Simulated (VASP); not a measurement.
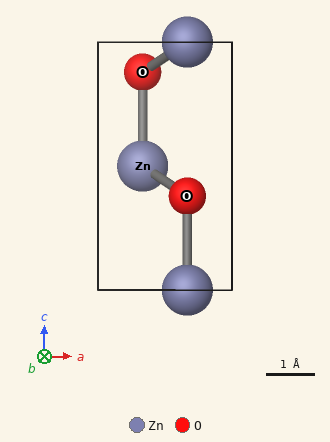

Figure 1. The input geometry (ball-and-stick view of the cell of the calculation, along the b axis).

## Single-point calculation, with input and output: ZnO

ZnO (P6₃mc, 4 atoms in the cell), computed with Kohn-Sham DFT of a periodic cell, PBE, VASP PAW PBE potentials, recommended, no spin polarisation (VASP 6.6.1).

The structure derives from an entry of the Crystallography Open Database. It belongs to a series of runs on one base structure; here: SIGMA = 0.2.

**INCAR**
```
ALGO = Fast
EDIFF = 1E-6
ENCUT = 520
GGA = PE
ISIF = 2
ISMEAR = -1
LASPH = T
LCHARG = F
LREAL = F
LWAVE = F
NBANDS = 26
NELM = 80
PREC = Accurate
SIGMA = 0.2
```

**KPOINTS**
```
k-points
0
Gamma
  9 9 5
```

**POSCAR**
```
ZnO
1.0
    3.2493080000      0.0000000000      0.0000000000
   -1.6246540000      2.8139832727      0.0000000000
    0.0000000000      0.0000000000      5.2057090000
Zn O
2 2
Direct
    0.6666666667      0.3333333333      0.0000000000
    0.3333333333      0.6666666667      0.5000000000
    0.3333333333      0.6666666667      0.8790100000
    0.6666666667      0.3333333333      0.3790100000
```

Run as:
```bash
cat potpaw_PBE.64/Zn/POTCAR potpaw_PBE.64/O/POTCAR > POTCAR
mpirun -np 1 vasp_std > vasp.out
```

**OSZICAR**
```
N       E                     dE             d eps       ncg     rms          rms(c)
DAV:   1     0.303331993046E+03    0.30333E+03   -0.18321E+04  1880   0.203E+03
DAV:   2     0.117588516048E+02   -0.29157E+03   -0.27306E+03  1974   0.416E+02
DAV:   3    -0.204304803419E+02   -0.32189E+02   -0.31766E+02  2070   0.140E+02
DAV:   4    -0.210615018089E+02   -0.63102E+00   -0.62976E+00  2116   0.201E+01
DAV:   5    -0.210646862183E+02   -0.31844E-02   -0.31841E-02  2018   0.148E+00    0.147E+01
RMM:   6    -0.179048321536E+02    0.31599E+01   -0.77562E+00  2104   0.171E+01    0.106E+01
RMM:   7    -0.178592608112E+02    0.45571E-01   -0.79613E-01  2102   0.822E+00    0.465E+00
RMM:   8    -0.178289587009E+02    0.30302E-01   -0.72391E-02  2190   0.227E+00    0.216E+00
RMM:   9    -0.178245272566E+02    0.44314E-02   -0.27652E-02  2278   0.186E+00    0.247E-01
RMM:  10    -0.178235239339E+02    0.10033E-02   -0.63377E-03  2306   0.544E-01    0.648E-02
RMM:  11    -0.178238312599E+02   -0.30733E-03   -0.15794E-03  2129   0.387E-01    0.661E-02
RMM:  12    -0.178237604483E+02    0.70812E-04   -0.43325E-04  2337   0.193E-01    0.236E-02
RMM:  13    -0.178237632570E+02   -0.28088E-05   -0.53866E-05  2359   0.501E-02    0.162E-02
RMM:  14    -0.178237625583E+02    0.69876E-06   -0.71521E-06  1791   0.199E-02
   1 F= -.17823763E+02 E0= -.17820686E+02  d E =-.615339E-02
```

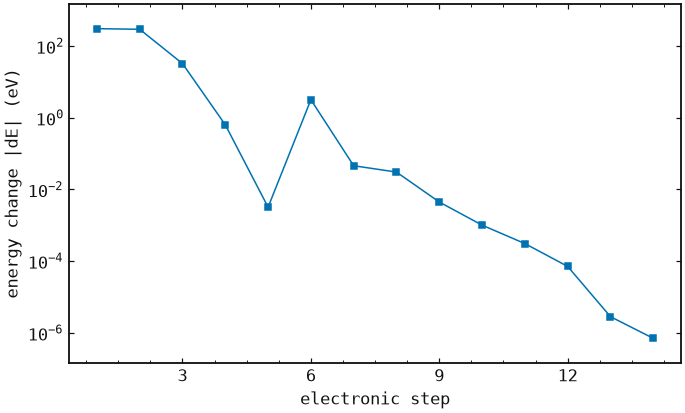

Figure 2. Convergence of the self-consistent field: energy change |dE| against the electronic step. It takes 14 electronic steps. The density is held fixed in the first few steps, and dE rises again when its update begins.

**Parts of OUTCAR**
```
EDIFF = 1E-6
   ENCUT = 520
   GGA = PE
   ISIF = 2
   ISMEAR = -1
   LASPH = T
   LREAL = F
   NELM = 80
   PREC = Accurate

 Found     36 irreducible k-points:

 Following reciprocal coordinates:
            Coordinates               Weight
  0.000000  0.000000  0.000000      1.000000
  0.111111  0.000000  0.000000      6.000000
  0.222222  0.000000  0.000000      6.000000
  0.333333  0.000000  0.000000      6.000000
  0.444444  0.000000  0.000000      6.000000
  0.111111  0.111111  0.000000      6.000000
   k-points           NKPTS =     36   k-points in BZ     NKDIM =     36   number of bands    NBANDS=     26
   number of dos      NEDOS =    301   number of ions     NIONS =      4
   total plane-waves  NPLWV =  23040
   dimension x,y,z NGX =    24 NGY =   24 NGZ =   40
   dimension x,y,z NGXF=    48 NGYF=   48 NGZF=   80
   ions per type =               2   2
   NGX,Y,Z   is equivalent  to a cutoff of  12.28, 12.28, 12.77 a.u.
   NGXF,Y,Z  is equivalent  to a cutoff of  24.56, 24.56, 25.55 a.u.
 SYSTEM =  unknown system
   PREC   = accura    normal or accurate (medium, high low for compatibility)
   ISTART =      0    job   : 0-new  1-cont  2-samecut
   ICHARG =      2    charge: 1-file 2-atom 10-const
   ISPIN  =      1    spin polarized calculation?
   LNONCOLLINEAR =      F non collinear calculations
   LSORBIT =      F    spin-orbit coupling
   LASPH  =      T    aspherical Exc in radial PAW
   ENCUT  =  520.0 eV  38.22 Ry    6.18 a.u.   6.04  6.04  9.68*2*pi/ulx,y,z
   NELM   =     80;   NELMIN=  2; NELMDL= -5     # of ELM steps
   EDIFF  = 0.1E-05   stopping-criterion for ELM
   LREAL  =      F    real-space projection
   EDIFFG = 0.1E-04   stopping-criterion for IOM
   NSW    =      0    number of steps for IOM
   IBRION =     -1    ionic relax: 0-MD 1-quasi-New 2-CG
   NFREE  =      0    steps in history (QN), initial steepest desc. (CG)
   ISIF   =      2    stress and relaxation
   ISYM   =      2    0-nonsym 1-usesym 2-fastsym
   POTIM  = 0.5000    time-step for ionic-motion
   TEBEG  =    0.0;   TEEND  =   0.0 temperature during run
   PSTRESS=    0.0 pullay stress
   NELECT =      36.0000    total number of electrons
   NUPDOWN=      -1.0000    fix difference up-down
   EMIN   =  10.00;   EMAX   =-10.00  energy-range for DOS
   EFERMI =   0.00;   METHOD = LEGACY
   ISMEAR =    -1;   SIGMA  =   0.20  broadening in eV -4-tet -1-fermi 0-gaus
   EFERMI_NEDOS =   21; number of points for ismear=-14 and -15
   IALGO  =     68    algorithm
   IMIX   =      4    mixing-type and parameters
     AMIX     =   0.40;   BMIX     =  1.00
     AMIX_MAG =   1.60;   BMIX_MAG =  1.00
  volume/ion in A,a.u.               =      11.90        80.30
  Fermi-wavevector in a.u.,A,eV,Ry     =   1.491574  2.818667 30.270160  2.224794
  Thomas-Fermi vector in A             =   2.604212
   LORBIT       =      0    0 simple, 1 ext, 2 COOP (PROOUT), +10 PAW based schemes
   GGA     = PE    functional components
   LHFCALC =     F    Hartree Fock is set to
   AEXX    =    0.0000 exact exchange contribution
   IVDW    =     0    specifies the selected vdW correction
   LEPSILON=     F    determine dielectric tensor
   LRPA    =     F    only Hartree local field effects (RPA)
 non-spin polarized calculation
 RMM-DIIS sequential band-by-band and
  energy-cutoff  :      520.00
  volume of cell :       47.60
 maximum number of plane-waves:      1308
   NGX = 13   NGY = 13   NGZ = 19

 number of electron      36.0000017 magnetization

 Free energy of the ion-electron system (eV)
  ---------------------------------------------------
  ext. energy  EPLUGINS =         0.00000000
  ---------------------------------------------------
  free energy    TOTEN  =       -17.82376256 eV

  energy without entropy =      -17.81760917  energy(sigma->0) =      -17.82068587

 E-fermi :   2.0246     XC(G=0): -10.9126     alpha+bet : -7.9033

 val. band max:        1.9894745871   @ k =   0.0000   0.0000   0.0000
 cond. band min:       2.8315796093   @ k =   0.0000   0.0000   0.2000
 fundamental gap:      0.8421050221
 Fermi energy:         2.0245989534

 k-point     1 :       0.0000    0.0000    0.0000
  band No.  band energies     occupation
      1     -16.8889      2.00000
      2     -16.1577      2.00000
      3      -4.4896      2.00000
      4      -4.4896      2.00000
      5      -4.4501      2.00000
      6      -4.4274      2.00000
      7      -4.2918      2.00000
      8      -4.2918      2.00000
      9      -3.3114      2.00000
     10      -3.3114      2.00000
     11      -3.0957      2.00000
     12      -3.0957      2.00000
     13      -2.8289      2.00000
     14       0.3875      1.99944
     15       0.3875      1.99944
     16       1.1282      1.97763
     17       1.1989      1.96829
     18       1.1989      1.96829
     19       1.9895      1.08759
     20       6.4098      0.00000
     21       9.4632      0.00000
     22      14.0496      0.00000
     23      14.0496      0.00000
     24      15.3117      0.00000
     25      15.3270      0.00000
     26      15.3270      0.00000

 k-point     2 :       0.1111    0.0000    0.0000
  band No.  band energies     occupation
      1     -16.8219      2.00000
      2     -16.1287      2.00000
      3      -4.5678      2.00000
      4      -4.4512      2.00000
      5      -4.4089      2.00000
      6      -4.3460      2.00000
      7      -4.2769      2.00000
      8      -4.2365      2.00000
      9      -3.3396      2.00000
     10      -3.3147      2.00000
     11      -3.0895      2.00000
     12      -3.0450      2.00000
     13      -2.8428      2.00000
     14      -0.0525      1.99994
     15       0.2237      1.99975
     16       0.5044      1.99900
     17       1.0450      1.98519
     18       1.1123      1.97932
     19       2.8495      0.03182
     20       6.9110      0.00000
     21       9.4551      0.00000
     22      12.8763      0.00000
     23      14.1704      0.00000
     24      14.4621      0.00000
     25      15.4696      0.00000
     26      15.4723      0.00000

 k-point     3 :       0.2222    0.0000    0.0000
  band No.  band energies     occupation
      1     -16.6428      2.00000
      2     -16.0594      2.00000
      3      -4.7162      2.00000
      4      -4.3933      2.00000
      5      -4.3615      2.00000
      6      -4.2600      2.00000
      7      -4.0828      2.00000
      8      -4.0149      2.00000
      9      -3.4071      2.00000
     10      -3.3002      2.00000
     11      -3.0768      2.00000
     12      -2.9434      2.00000
     13      -2.8269      2.00000
     14      -1.0387      2.00000
     15      -0.3121      1.99998
     16      -0.1903      1.99997
     17       0.7903      1.99583
     18       0.8809      1.99345
     19       4.1253      0.00005
     20       7.9715      0.00000
     21       9.4067      0.00000
     22      11.1845      0.00000
     23      13.0997      0.00000
     24      14.4630      0.00000
     25      14.7193      0.00000
     26      15.4428      0.00000

 k-point     4 :       0.3333    0.0000    0.0000
  band No.  band energies     occupation
      1     -16.4151      2.00000
      2     -15.9959      2.00000
      3      -4.7971      2.00000
      4      -4.4406      2.00000
      5      -4.2804      2.00000
      6      -4.0888      2.00000
      7      -3.8745      2.00000
      8      -3.7651      2.00000
      9      -3.3965      2.00000
     10      -3.2350      2.00000
     11      -3.0627      2.00000
     12      -2.9324      2.00000
     13      -2.6502      2.00000
     14      -1.9543      2.00000
     15      -1.0629      2.00000
     16      -0.6800      2.00000
     17       0.3846      1.99945
     18       0.5982      1.99840
     19       5.4669      0.00000
     20       8.7365      0.00000
     21       9.1514      0.00000
     22       9.9962      0.00000
     23      12.2540      0.00000
     24      13.6742      0.00000
     25      14.5912      0.00000
     26      15.2709      0.00000

 k-point     5 :       0.4444    0.0000    0.0000
  band No.  band energies     occupation
      1     -16.2358      2.00000
      2     -15.9796      2.00000
      3      -4.7476      2.00000
      4      -4.5034      2.00000
      5      -4.2429      2.00000
      6      -3.9093      2.00000
      7      -3.8169      2.00000
      8      -3.7128      2.00000
      9      -3.2845      2.00000
     10      -3.1518      2.00000
     11      -3.0498      2.00000
     12      -2.9069      2.00000
     13      -2.6382      2.00000
     14      -2.2356      2.00000
     15      -1.5704      2.00000
     16      -1.0300      2.00000
     17      -0.0098      1.99992
     18       0.4008      1.99940
     19       6.6791      0.00000
     20       8.3197      0.00000
     21       8.8353      0.00000
     22       9.6937      0.00000
     23      11.9005      0.00000
     24      13.5873      0.00000
     25      14.4177      0.00000
     26      15.3917      0.00000

 k-point     6 :       0.1111    0.1111    0.0000
  band No.  band energies     occupation
      1     -16.6987      2.00000
      2     -16.0796      2.00000
      3      -4.6456      2.00000
      4      -4.4539      2.00000
      5      -4.3504      2.00000
      6      -4.3044      2.00000
      7      -4.1245      2.00000
      8      -4.1008      2.00000
      9      -3.3794      2.00000
     10      -3.3167      2.00000
     11      -3.0818      2.00000
     12      -2.9572      2.00000
     13      -2.8488      2.00000
     14      -0.6340      2.00000
     15      -0.3696      1.99999
     16       0.0902      1.99987
     17       0.8811      1.99345
     18       0.9078      1.99251
     19       3.7904      0.00029
     20       7.7007      0.00000
     21       9.4435      0.00000
     22      11.7060      0.00000
     23      13.2714      0.00000
     24      14.3752      0.00000
     25      14.6820      0.00000
     26      16.1339      0.00000

 [... further k-points ...]

------------------------ aborting loop because EDIFF is reached ----------------------------------------

  FORCE on cell =-STRESS in cart. coord.  units (eV):
  Direction    XX          YY          ZZ          XY          YZ          ZX
  --------------------------------------------------------------------------------------
  -------------------------------------------------------------------------------------
  Total        1.5997263      1.5997263      2.1244199      0.0000000     -0.0000000      0.0000000
  in kB       53.8473066     53.8473066     71.5086643      0.0000000     -0.0000000      0.0000000
  external PRESSURE =      59.7344258 kB  Pullay stress =       0.0000000 kB

 VOLUME and BASIS-vectors are now :
 -----------------------------------------------------------------------------
  energy-cutoff  :      520.00
  volume of cell :       47.60
      direct lattice vectors                 reciprocal lattice vectors
     3.249308000  0.000000000  0.000000000     0.307757836  0.177684070  0.000000000
    -1.624654000  2.813983273  0.000000000     0.000000000  0.355368139  0.000000000
     0.000000000  0.000000000  5.205709000     0.000000000  0.000000000  0.192096792

 POSITION                                       TOTAL-FORCE (eV/Angst)
 -----------------------------------------------------------------------------------
      1.62465      0.93799      0.00000        -0.000000      0.000000     -0.073714
     -0.00000      1.87599      2.60285         0.000000     -0.000000     -0.073714
     -0.00000      1.87599      4.57587         0.000000      0.000000      0.073714
      1.62465      0.93799      1.97302        -0.000000      0.000000      0.073714
 -----------------------------------------------------------------------------------
    total drift:                               -0.000000     -0.000000     -0.000569

  FREE ENERGIE OF THE ION-ELECTRON SYSTEM (eV)
  ---------------------------------------------------
  free  energy   TOTEN  =       -17.8237625583 eV

  energy  without entropy=      -17.8176091725  energy(sigma->0) =      -17.82068587
```

**CONTCAR**
```
ZnO
   1.00000000000000
     3.2493080000000001    0.0000000000000000    0.0000000000000000
    -1.6246540000000000    2.8139832726999998    0.0000000000000000
     0.0000000000000000    0.0000000000000000    5.2057089999999997
  Zn              O
     2     2
Direct
     0.6666666667000030    0.3333333332999970    0.0000000000000000
     0.3333333332999970    0.6666666667000030    0.5000000000000000
     0.3333333332999970    0.6666666667000030    0.8790100000000010
     0.6666666667000030    0.3333333332999970    0.3790100000000010

  0.00000000E+00  0.00000000E+00  0.00000000E+00
  0.00000000E+00  0.00000000E+00  0.00000000E+00
  0.00000000E+00  0.00000000E+00  0.00000000E+00
  0.00000000E+00  0.00000000E+00  0.00000000E+00
```

**Key numbers**

- outcome: converged
- space group (tolerance 0.01 Å): P6₃mc (186)
- electrons treated: 36
- free energy: −17.8238 eV
- Fermi energy: 2.025 eV
- gap on the k-point mesh: 0.79 eV
- pressure: 5.97 GPa
- largest force (length of the vector): 0.074 eV/Å
- hardware: 1 thread of Intel Xeon (Sapphire Rapids), 64 GiB of memory available, shared host
- wall time: 20 s
- peak memory: 0.17 GiB

**Notes**

Settings chosen away from the usual ones: SIGMA = 0.2. The settings depart from the standard set-up of this series, which can bear on the numbers.
